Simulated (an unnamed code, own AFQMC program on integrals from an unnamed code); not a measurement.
**BeBH3 (singlet): AFQMC on the coupled-cluster ladder, cc-pVDZ**

How near does AFQMC come to the top of the ladder for BeBH3 (singlet)?

Computed with the unnamed code, Gaussian basis, and an in-house AFQMC program on its integrals; all values are calculated. Level: cc-pVDZ, frozen cores.

To be run: PBE (unrestricted); r2SCAN (unrestricted); PBE0 (unrestricted); B3LYP (unrestricted); wB97M-V (unrestricted); B2PLYP (unrestricted); CCSD(T) on RHF; CCSDT(Q) on RHF; CCSD(T) on RHF; CCSD(T) on RHF; PBE (unrestricted); r2SCAN (unrestricted); PBE0 (unrestricted); B3LYP (unrestricted); wB97M-V (unrestricted); B2PLYP (unrestricted); Phaseless AFQMC, CISD trial on RHF; Free-projection AFQMC, CISD trial on RHF; Phaseless AFQMC, CID trial on RHF; Phaseless AFQMC, CISD trial on RHF; UHF.

1 further run of the same task is left out (it didn't finish).

### Step 1. What is computed

The geometry is a PBE0/def2-TZVP stationary point (not a proven minimum).

5 atoms, charge 0, spin multiplicity 1.

Atoms are counted from 1 here; the program's logs count them from 0.

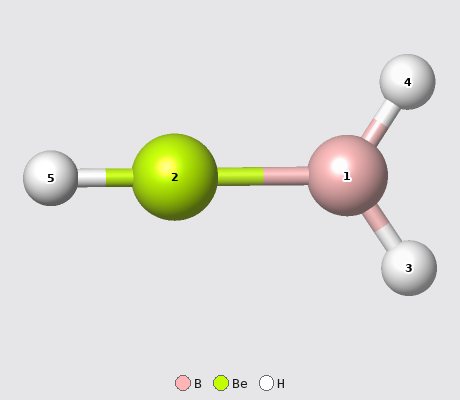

The geometry (boron pink, beryllium green, hydrogen white); atoms are numbered from 1 in the order of the file.

### Step 2. PBE (unrestricted)

in.yaml

```yaml
crystal:
  periodic: [false, false, false]
  atoms:
    - {symbol: B, position_ang: [0.000000, 0.000000, 0.822294]}
    - {symbol: Be, position_ang: [0.000000, 0.000000, -1.050867]}
    - {symbol: H, position_ang: [0.000000, 1.003181, 1.484150]}
    - {symbol: H, position_ang: [0.000000, -1.003180, 1.484150]}
    - {symbol: H, position_ang: [0.000000, 0.000000, -2.392096]}
basis:
  gaussian: {orbitals: cc-pVDZ}
magnetization: {spin_polarized: true, initial_magnetization: 0}
hamiltonian: {xc: {name: PBE}}
output: {orbitals: {seedname: orbitals}}
```

Command:

```
$ dft run in.yaml --threads 1 --pin off --events-out ev --progress --plain --max-ram 1843MiB
```

What it wrote:

```text
Functional definition: PBE
  name "PBE"
  cite "Perdew, Burke & Ernzerhof, Phys. Rev. Lett. 77, 3865 (1996) doi:10.1103/PhysRevLett.77.3865"
  parent pbe
  parameter kappa = 0.804
  parameter beta = 0.06672455060314922
  exchange = pbe_x(kappa = kappa, mu = beta*pi^2/3)
  correlation = pbe_c(beta = beta)
466 factors; their error is unknown
mean field evaluation 1: about -1119.7907 eV, gradient 1.4e1 eV
mean field evaluation 2: about -1120.3620 eV, gradient 1.2e1 eV
mean field evaluation 4: about -1121.6241 eV, gradient 1.8e-1 eV
mean field evaluation 8: about -1121.5962 eV, gradient 8.1e-3 eV
mean field evaluation 16: about -1120.4333 eV, gradient 4.8e0 eV
mean field -1121.59615990 eV, -41.2178986310 hartree, gradient 1.8e-5 eV, S^2 0.000000; 1 other end points of the search recorded, 0 dependent functions left out
reference -1121.59619749 eV, -41.2179000126 hartree; 6, 6 occupied and 37, 37 virtual orbitals, 466 factors
Total energy: -1121.59619749 eV, -41.2179000126 hartree
```

It took 0.45 s on 1 thread of Intel Xeon 6975P-C (Granite Rapids), shared host.

From the report: ⟨S²⟩ of the determinant 0.000 (pure singlet: 0.00).

### Step 3. r2SCAN (unrestricted)

Edit in.yaml of step 2 so:

```diff
@@ -11,3 +11,2 @@
 magnetization: {spin_polarized: true, initial_magnetization: 0}
-hamiltonian: {xc: {name: PBE}}
-output: {orbitals: {seedname: orbitals}}
+hamiltonian: {xc: {name: r2SCAN}}
```

Same command.

What it wrote:

```text
Functional definition: r2SCAN
  name "r2SCAN"
  cite "Furness, Kaplan, Ning, Perdew & Sun, J. Phys. Chem. Lett. 11, 8208 (2020) doi:10.1021/acs.jpclett.0c02405"
  cite "Furness, Kaplan, Ning, Perdew & Sun, J. Phys. Chem. Lett. 11, 9248 (2020) doi:10.1021/acs.jpclett.0c03077"
  parent r2scan
  parameter k0 = 0.174
  parameter k1 = 0.065
  parameter a1 = 4.9479
  exchange = r2scan_x(k0 = k0, k1 = k1, a1 = a1)
  correlation = r2scan_c
466 factors; their error is unknown
mean field evaluation 1: about -1121.9063 eV, gradient 1.2e1 eV
mean field evaluation 2: about -1122.5722 eV, gradient 8.6e0 eV
mean field evaluation 4: about -1123.1472 eV, gradient 1.3e-1 eV
mean field evaluation 8: about -1123.1200 eV, gradient 6.4e-3 eV
mean field evaluation 16: about -1123.0891 eV, gradient 4.7e-1 eV
mean field -1123.12001737 eV, -41.2738993604 hartree, gradient 1.4e-5 eV, S^2 0.000000; 1 other end points of the search recorded, 0 dependent functions left out
reference -1123.12003124 eV, -41.2738998701 hartree; 6, 6 occupied and 37, 37 virtual orbitals, 466 factors
Total energy: -1123.12003124 eV, -41.2738998701 hartree
```

Run time: 1.1 s. Hardware: 1 thread of Intel Xeon 6975P-C (Granite Rapids), shared host.

From the report: ⟨S²⟩ of the determinant 0.000 (pure singlet: 0.00).

### Step 4. PBE0 (unrestricted)

Edit in.yaml of step 3 so:

```diff
@@ -11,2 +11,3 @@
 magnetization: {spin_polarized: true, initial_magnetization: 0}
-hamiltonian: {xc: {name: r2SCAN}}
+hamiltonian: {xc: {name: PBE0}}
+output: {orbitals: {seedname: orbitals}}
```

The command is unchanged.

What it wrote:

```text
Functional definition: PBE0
  name "PBE0"
  cite "Adamo & Barone, J. Chem. Phys. 110, 6158 (1999) doi:10.1063/1.478522"
  cite "Perdew, Burke & Ernzerhof, Phys. Rev. Lett. 77, 3865 (1996) doi:10.1103/PhysRevLett.77.3865"
  parent pbe
  parameter a = 0.25
  parameter kappa = 0.804
  parameter beta = 0.06672455060314922
  exchange = (1 - a)*pbe_x(kappa = kappa, mu = beta*pi^2/3) + a*exact_x
  correlation = pbe_c(beta = beta)
466 factors; their error is unknown
mean field evaluation 1: about -1121.4760 eV, gradient 9.6e0 eV
mean field evaluation 2: about -1122.0000 eV, gradient 5.4e0 eV
mean field evaluation 4: about -1122.2300 eV, gradient 7.8e-2 eV
mean field evaluation 8: about -1122.2072 eV, gradient 2.4e-3 eV
mean field -1122.20719442 eV, -41.2403537355 hartree, gradient 2.1e-5 eV, S^2 0.000000; 1 other end points of the search recorded, 0 dependent functions left out
reference -1122.20722266 eV, -41.2403547734 hartree; 6, 6 occupied and 37, 37 virtual orbitals, 466 factors
Total energy: -1122.20722266 eV, -41.2403547734 hartree
```

It took 0.57 s on 1 thread of Intel Xeon 6975P-C (Granite Rapids), shared host.

From the report: ⟨S²⟩ of the determinant 0.000 (pure singlet: 0.00).

### Step 5. B3LYP (unrestricted)

Edit in.yaml of step 4 so:

```diff
@@ -11,3 +11,2 @@
 magnetization: {spin_polarized: true, initial_magnetization: 0}
-hamiltonian: {xc: {name: PBE0}}
-output: {orbitals: {seedname: orbitals}}
+hamiltonian: {xc: {name: B3LYP}}
```

The command is unchanged.

What it wrote:

```text
Functional definition: B3LYP
  name "B3LYP"
  cite "Stephens, Devlin, Chabalowski & Frisch, J. Phys. Chem. 98, 11623 (1994) doi:10.1021/j100096a001"
  cite "Becke, Phys. Rev. A 38, 3098 (1988) doi:10.1103/PhysRevA.38.3098"
  cite "Lee, Yang & Parr, Phys. Rev. B 37, 785 (1988) doi:10.1103/PhysRevB.37.785"
  cite "Vosko, Wilk & Nusair, Can. J. Phys. 58, 1200 (1980) doi:10.1139/p80-159"
  parameter a0 = 0.2
  parameter ax = 0.72
  parameter ac = 0.81
  exchange = (1 - a0 - ax)*slater_x + ax*b88_x + a0*exact_x
  correlation = (1 - ac)*vwn_rpa_c + ac*lyp_c
466 factors; their error is unknown
mean field evaluation 1: about -1123.5910 eV, gradient 1.1e1 eV
mean field evaluation 2: about -1124.2567 eV, gradient 7.2e0 eV
mean field evaluation 4: about -1124.6654 eV, gradient 9.0e-2 eV
mean field evaluation 8: about -1124.6411 eV, gradient 1.9e-4 eV
mean field -1124.64114470 eV, -41.3297997585 hartree, gradient 2.7e-5 eV, S^2 0.000000; 1 other end points of the search recorded, 0 dependent functions left out
reference -1124.64137419 eV, -41.3298081923 hartree; 6, 6 occupied and 37, 37 virtual orbitals, 466 factors
Total energy: -1124.64137419 eV, -41.3298081923 hartree
```

It took 0.51 s on 1 thread of Intel Xeon 6975P-C (Granite Rapids), shared host.

From the report: ⟨S²⟩ of the determinant 0.000 (pure singlet: 0.00).

### Step 6. wB97M-V (unrestricted)

Edit in.yaml of step 5 so:

```diff
@@ -11,2 +11,3 @@
 magnetization: {spin_polarized: true, initial_magnetization: 0}
-hamiltonian: {xc: {name: B3LYP}}
+hamiltonian: {xc: {name: wB97M-V}}
+output: {orbitals: {seedname: orbitals}}
```

Launched as before.

What it wrote, shortened:

```text
Functional definition: wB97M-V
  name "wB97M-V"
  cite "Mardirossian & Head-Gordon, J. Chem. Phys. 144, 214110 (2016) doi:10.1063/1.4952647"
  cite "Becke, J. Chem. Phys. 107, 8554 (1997) doi:10.1063/1.475007"
  cite "Vydrov & Van Voorhis, J. Chem. Phys. 133, 244103 (2010) doi:10.1063/1.3521275"
  # Of w^i u^j: cxij and so on, Table III.
[...]
  gx(w, u) = 1 - cx + cx01*u + cx10*w
  gss(w, u) = css00 + css04*u^4 + css10*w + css20*w^2 + css43*w^4*u^3
  gos(w, u) = cos00 + cos10*w + (cos20 + cos21*u)*w^2 + (cos60 + cos61*u)*w^6
[...]
      + integral(e_c_pw_mod_opposite_spin*gos(b97_w_opposite, b97_u_opposite)) + vv10(b, c)
466 factors; their error is unknown
163 factors; integrals over basis functions are off by at most 4.1e-5 eV
[...]
mean field -1123.14051657 eV, -41.2746526920 hartree, gradient 6.1e-5 eV, S^2 0.000000; 0 other end points of the search recorded, 0 dependent functions left out
reference -1123.14056147 eV, -41.2746543419 hartree; 6, 6 occupied and 37, 37 virtual orbitals, 466 factors
Total energy: -1123.14056147 eV, -41.2746543419 hartree
```

Run time: 1.9 s. Hardware: 1 thread of Intel Xeon 6975P-C (Granite Rapids), shared host.

From the report: ⟨S²⟩ of the determinant 0.000 (pure singlet: 0.00).

### Step 7. B2PLYP (unrestricted)

Edit in.yaml of step 6 so:

```diff
@@ -11,3 +11,3 @@
 magnetization: {spin_polarized: true, initial_magnetization: 0}
-hamiltonian: {xc: {name: wB97M-V}}
-output: {orbitals: {seedname: orbitals}}
+hamiltonian: {xc: {name: B2PLYP}}
+correlation: {electrons: outside_noble_gas}
```

The command is unchanged.

What it wrote, shortened:

```text
Functional definition: B2PLYP
  name "B2PLYP"
  cite "Grimme, J. Chem. Phys. 124, 034108 (2006) doi:10.1063/1.2148954"
  cite "Becke, Phys. Rev. A 38, 3098 (1988) doi:10.1103/PhysRevA.38.3098"
  cite "Lee, Yang & Parr, Phys. Rev. B 37, 785 (1988) doi:10.1103/PhysRevB.37.785"
[...]
389 factors; integrals over basis functions are off by at most 1.3e-3 eV
[...]
mean field -1121.49090066 eV, -41.2140304253 hartree, gradient 8.8e-6 eV, S^2 0.000000; 2 other end points of the search recorded, 0 dependent functions left out
2 core orbitals not correlated: weight in the atoms' cores, before any rotation towards them, 1.000 or more for the frozen orbitals, at most 0.000 for the correlated occupied ones
reference -1121.49104660 eV, -41.2140357886 hartree; 4, 4 occupied and 37, 37 virtual orbitals, 389 factors
second order -4.10286954 eV of doubles, -0.00000000 eV of singles
Total energy: -1122.59882138 eV, -41.2547457608 hartree
```

It took 0.78 s on 1 thread of Intel Xeon 6975P-C (Granite Rapids), shared host.

From the report: ⟨S²⟩ of the determinant 0.000 (pure singlet: 0.00).

### Step 8. CCSD(T) on RHF

Edit in.yaml of step 7 so:

```diff
@@ -10,4 +10,3 @@
   gaussian: {orbitals: cc-pVDZ}
-magnetization: {spin_polarized: true, initial_magnetization: 0}
-hamiltonian: {xc: {name: B2PLYP}}
-correlation: {electrons: outside_noble_gas}
+magnetization: {spin_polarized: false}
+correlation: {method: ccsd_t, electrons: outside_noble_gas, hamiltonian_folder: ham}
```

Launched as before.

What it wrote, shortened:

```text
Functional definition: HF
  name "HF"
  cite "Fock, Z. Phys. 61, 126 (1930) doi:10.1007/BF01340294"
  parent pbe
[...]
389 factors; integrals over basis functions are off by at most 1.3e-3 eV
[...]
mean field -1115.68291716 eV, -41.0005909685 hartree, gradient 5.2e-6 eV, S^2 0.000000; 0 other end points of the search recorded, 0 dependent functions left out
2 core orbitals not correlated: weight in the atoms' cores, before any rotation towards them, 1.000 or more for the frozen orbitals, at most 0.000 for the correlated occupied ones
reference -1115.68291716 eV, -41.0005909685 hartree; 4, 4 occupied and 37, 37 virtual orbitals, 389 factors
second order -3.31939230 eV of doubles, -0.00000000 eV of singles
cycle   1  -3.98299607 eV  change   -6.6e-1 eV  update   5.8e-2
[...]
cycle  10  -4.22853079 eV  change    1.7e-6 eV  update   3.2e-6
perturbative correction -0.07339950 eV, -0.0026973819 hartree
Total energy: -1119.98484745 eV, -41.1586839908 hartree
```

It took 0.3 s on 1 thread of Intel Xeon 6975P-C (Granite Rapids), shared host.

From the report: correlation -4.3019 eV; T1 0.007; largest double amplitude 0.05.

This run also writes the integrals to the folder ham.

### Step 9. CCSDT(Q) on RHF

Edit in.yaml of step 8 so:

```diff
@@ -11,2 +11,2 @@
 magnetization: {spin_polarized: false}
-correlation: {method: ccsd_t, electrons: outside_noble_gas, hamiltonian_folder: ham}
+correlation: {method: ccsdt_q, electrons: outside_noble_gas}
```

The command is unchanged.

What it wrote, shortened:

```text
Functional definition: HF
  name "HF"
  cite "Fock, Z. Phys. 61, 126 (1930) doi:10.1007/BF01340294"
  parent pbe
[...]
778 factors; integrals over basis functions are off by at most 2.3e-7 eV
[...]
mean field -1115.68294379 eV, -41.0005919471 hartree, gradient 5.2e-6 eV, S^2 0.000000; 0 other end points of the search recorded, 0 dependent functions left out
2 core orbitals not correlated: weight in the atoms' cores, before any rotation towards them, 1.000 or more for the frozen orbitals, at most 0.000 for the correlated occupied ones
reference -1115.68294379 eV, -41.0005919471 hartree; 4, 4 occupied and 37, 37 virtual orbitals, 778 factors
second order -3.31942138 eV of doubles, -0.00000000 eV of singles
cycle   1  -3.98299203 eV  change   -6.6e-1 eV  update   6.2e-2
[...]
cycle  15  -4.31970858 eV  change    4.6e-7 eV  update   3.5e-7
perturbative correction -0.00272002 eV, -0.0000999589 hartree
Total energy: -1120.00537238 eV, -41.1594382681 hartree
```

Wall time 2.5 s (1 thread of Intel Xeon 6975P-C (Granite Rapids), shared host).

From the report: correlation -4.3224 eV; T1 0.008; largest double amplitude 0.05.

### Step 10. CCSD(T) on RHF

Edit in.yaml of step 9 so:

```diff
@@ -9,4 +9,4 @@
 basis:
-  gaussian: {orbitals: cc-pVDZ}
+  gaussian: {orbitals: def2-TZVPP}
 magnetization: {spin_polarized: false}
-correlation: {method: ccsdt_q, electrons: outside_noble_gas}
+correlation: {method: ccsd_t, electrons: outside_noble_gas}
```

The command is unchanged.

What it wrote, shortened:

```text
Functional definition: HF
  name "HF"
  cite "Fock, Z. Phys. 61, 126 (1930) doi:10.1007/BF01340294"
  parent pbe
[...]
564 factors; integrals over basis functions are off by at most 1.0e-3 eV
[...]
mean field -1115.93182982 eV, -41.0097383399 hartree, gradient 1.5e-6 eV, S^2 0.000000; 0 other end points of the search recorded, 0 dependent functions left out
2 core orbitals not correlated: weight in the atoms' cores, before any rotation towards them, 1.000 or more for the frozen orbitals, at most 0.000 for the correlated occupied ones
reference -1115.93182982 eV, -41.0097383399 hartree; 4, 4 occupied and 86, 86 virtual orbitals, 564 factors
second order -3.94444874 eV of doubles, -0.00000000 eV of singles
cycle   1  -4.55232015 eV  change   -6.1e-1 eV  update   5.7e-2
[...]
cycle  10  -4.79010370 eV  change    1.6e-6 eV  update   3.5e-6
perturbative correction -0.10702500 eV, -0.0039330961 hartree
Total energy: -1120.82895851 eV, -41.1897045002 hartree
```

Wall time 1.4 s (1 thread of Intel Xeon 6975P-C (Granite Rapids), shared host).

From the report: correlation -4.8971 eV; T1 0.008; largest double amplitude 0.04.

### Step 11. CCSD(T) on RHF

Edit in.yaml of step 10 so:

```diff
@@ -9,3 +9,3 @@
 basis:
-  gaussian: {orbitals: def2-TZVPP}
+  gaussian: {orbitals: "def2-QZVPP.json"}
 magnetization: {spin_polarized: false}
```

Launched as before.

What it wrote, shortened:

```text
Functional definition: HF
  name "HF"
  cite "Fock, Z. Phys. 61, 126 (1930) doi:10.1007/BF01340294"
  parent pbe
[...]
1060 factors; integrals over basis functions are off by at most 1.2e-3 eV
[...]
mean field -1116.02681024 eV, -41.0132288062 hartree, gradient 2.9e-6 eV, S^2 0.000000; 0 other end points of the search recorded, 0 dependent functions left out
2 core orbitals not correlated: weight in the atoms' cores, before any rotation towards them, 1.000 or more for the frozen orbitals, at most 0.000 for the correlated occupied ones
reference -1116.02681024 eV, -41.0132288062 hartree; 4, 4 occupied and 177, 177 virtual orbitals, 1060 factors
second order -4.25988173 eV of doubles, -0.00000000 eV of singles
cycle   1  -4.79753819 eV  change   -5.4e-1 eV  update   5.5e-2
[...]
cycle  10  -5.03311403 eV  change    4.3e-6 eV  update   3.8e-6
perturbative correction -0.12155242 eV, -0.0044669691 hartree
Total energy: -1121.18147669 eV, -41.2026593043 hartree
```

Wall time 10 s (1 thread of Intel Xeon 6975P-C (Granite Rapids), shared host); peak memory 1.5 GiB.

From the report: correlation -5.1547 eV; T1 0.008; largest double amplitude 0.04.

### Step 12. PBE (unrestricted)

Edit in.yaml of step 11 so:

```diff
@@ -9,4 +9,5 @@
 basis:
-  gaussian: {orbitals: "def2-QZVPP.json"}
-magnetization: {spin_polarized: false}
-correlation: {method: ccsd_t, electrons: outside_noble_gas}
+  gaussian: {orbitals: def2-TZVP}
+magnetization: {spin_polarized: true, initial_magnetization: 0}
+hamiltonian: {xc: {name: PBE}}
+output: {orbitals: {seedname: orbitals}}
```

The command is unchanged.

What it wrote:

```text
Functional definition: PBE
  name "PBE"
  cite "Perdew, Burke & Ernzerhof, Phys. Rev. Lett. 77, 3865 (1996) doi:10.1103/PhysRevLett.77.3865"
  parent pbe
  parameter kappa = 0.804
  parameter beta = 0.06672455060314922
  exchange = pbe_x(kappa = kappa, mu = beta*pi^2/3)
  correlation = pbe_c(beta = beta)
442 factors; their error is unknown
mean field evaluation 1: about -1119.5688 eV, gradient 1.8e1 eV
mean field evaluation 2: about -1120.0043 eV, gradient 1.6e1 eV
mean field evaluation 4: about -1121.9486 eV, gradient 3.1e-1 eV
mean field evaluation 8: about -1121.9404 eV, gradient 2.7e-3 eV
mean field evaluation 16: about -1121.9404 eV, gradient 5.5e-5 eV
mean field -1121.94043481 eV, -41.2305505008 hartree, gradient 5.5e-5 eV, S^2 0.000000; 1 other end points of the search recorded, 0 dependent functions left out
reference -1121.94047845 eV, -41.2305521046 hartree; 6, 6 occupied and 62, 62 virtual orbitals, 442 factors
Total energy: -1121.94047845 eV, -41.2305521046 hartree
```

It took 0.69 s on 1 thread of Intel Xeon 6975P-C (Granite Rapids), shared host.

From the report: ⟨S²⟩ of the determinant 0.000 (pure singlet: 0.00).

### Step 13. r2SCAN (unrestricted)

Edit in.yaml of step 12 so:

```diff
@@ -11,3 +11,2 @@
 magnetization: {spin_polarized: true, initial_magnetization: 0}
-hamiltonian: {xc: {name: PBE}}
-output: {orbitals: {seedname: orbitals}}
+hamiltonian: {xc: {name: r2SCAN}}
```

The command is unchanged.

What it wrote:

```text
Functional definition: r2SCAN
  name "r2SCAN"
  cite "Furness, Kaplan, Ning, Perdew & Sun, J. Phys. Chem. Lett. 11, 8208 (2020) doi:10.1021/acs.jpclett.0c02405"
  cite "Furness, Kaplan, Ning, Perdew & Sun, J. Phys. Chem. Lett. 11, 9248 (2020) doi:10.1021/acs.jpclett.0c03077"
  parent r2scan
  parameter k0 = 0.174
  parameter k1 = 0.065
  parameter a1 = 4.9479
  exchange = r2scan_x(k0 = k0, k1 = k1, a1 = a1)
  correlation = r2scan_c
442 factors; their error is unknown
mean field evaluation 1: about -1121.7603 eV, gradient 1.5e1 eV
mean field evaluation 2: about -1122.5283 eV, gradient 1.1e1 eV
mean field evaluation 4: about -1123.4229 eV, gradient 1.8e-1 eV
mean field evaluation 8: about -1123.4146 eV, gradient 7.4e-3 eV
mean field evaluation 16: about -1123.3822 eV, gradient 5.2e-1 eV
mean field -1123.41463754 eV, -41.2847264518 hartree, gradient 1.9e-5 eV, S^2 0.000000; 1 other end points of the search recorded, 0 dependent functions left out
reference -1123.41465391 eV, -41.2847270534 hartree; 6, 6 occupied and 62, 62 virtual orbitals, 442 factors
Total energy: -1123.41465391 eV, -41.2847270534 hartree
```

Wall time 1.9 s (1 thread of Intel Xeon 6975P-C (Granite Rapids), shared host).

From the report: ⟨S²⟩ of the determinant 0.000 (pure singlet: 0.00).

### Step 14. PBE0 (unrestricted)

Edit in.yaml of step 13 so:

```diff
@@ -11,2 +11,3 @@
 magnetization: {spin_polarized: true, initial_magnetization: 0}
-hamiltonian: {xc: {name: r2SCAN}}
+hamiltonian: {xc: {name: PBE0}}
+output: {orbitals: {seedname: orbitals}}
```

Launched as before.

What it wrote:

```text
Functional definition: PBE0
  name "PBE0"
  cite "Adamo & Barone, J. Chem. Phys. 110, 6158 (1999) doi:10.1063/1.478522"
  cite "Perdew, Burke & Ernzerhof, Phys. Rev. Lett. 77, 3865 (1996) doi:10.1103/PhysRevLett.77.3865"
  parent pbe
  parameter a = 0.25
  parameter kappa = 0.804
  parameter beta = 0.06672455060314922
  exchange = (1 - a)*pbe_x(kappa = kappa, mu = beta*pi^2/3) + a*exact_x
  correlation = pbe_c(beta = beta)
442 factors; their error is unknown
mean field evaluation 1: about -1121.4386 eV, gradient 1.2e1 eV
mean field evaluation 2: about -1122.1083 eV, gradient 7.4e0 eV
mean field evaluation 4: about -1122.4945 eV, gradient 1.1e-1 eV
mean field evaluation 8: about -1122.4882 eV, gradient 8.5e-3 eV
mean field evaluation 16: about -1121.3113 eV, gradient 4.7e0 eV
mean field -1122.48820027 eV, -41.2506805100 hartree, gradient 8.2e-6 eV, S^2 0.000000; 1 other end points of the search recorded, 0 dependent functions left out
reference -1122.48823239 eV, -41.2506816903 hartree; 6, 6 occupied and 62, 62 virtual orbitals, 442 factors
Total energy: -1122.48823239 eV, -41.2506816903 hartree
```

Wall time 0.87 s (1 thread of Intel Xeon 6975P-C (Granite Rapids), shared host).

From the report: ⟨S²⟩ of the determinant 0.000 (pure singlet: 0.00).

### Step 15. B3LYP (unrestricted)

Edit in.yaml of step 14 so:

```diff
@@ -11,3 +11,2 @@
 magnetization: {spin_polarized: true, initial_magnetization: 0}
-hamiltonian: {xc: {name: PBE0}}
-output: {orbitals: {seedname: orbitals}}
+hamiltonian: {xc: {name: B3LYP}}
```

Launched as before.

What it wrote, shortened:

```text
Functional definition: B3LYP
  name "B3LYP"
  cite "Stephens, Devlin, Chabalowski & Frisch, J. Phys. Chem. 98, 11623 (1994) doi:10.1021/j100096a001"
  cite "Becke, Phys. Rev. A 38, 3098 (1988) doi:10.1103/PhysRevA.38.3098"
  cite "Lee, Yang & Parr, Phys. Rev. B 37, 785 (1988) doi:10.1103/PhysRevB.37.785"
  cite "Vosko, Wilk & Nusair, Can. J. Phys. 58, 1200 (1980) doi:10.1139/p80-159"
[...]
442 factors; their error is unknown
[...]
mean field -1125.02332241 eV, -41.3438445305 hartree, gradient 9.8e-6 eV, S^2 0.000000; 1 other end points of the search recorded, 0 dependent functions left out
reference -1125.02356422 eV, -41.3438534169 hartree; 6, 6 occupied and 62, 62 virtual orbitals, 442 factors
Total energy: -1125.02356422 eV, -41.3438534169 hartree
```

Run time: 1 s. Hardware: 1 thread of Intel Xeon 6975P-C (Granite Rapids), shared host.

From the report: ⟨S²⟩ of the determinant 0.000 (pure singlet: 0.00).

(Part 1 of 2 ends here.)
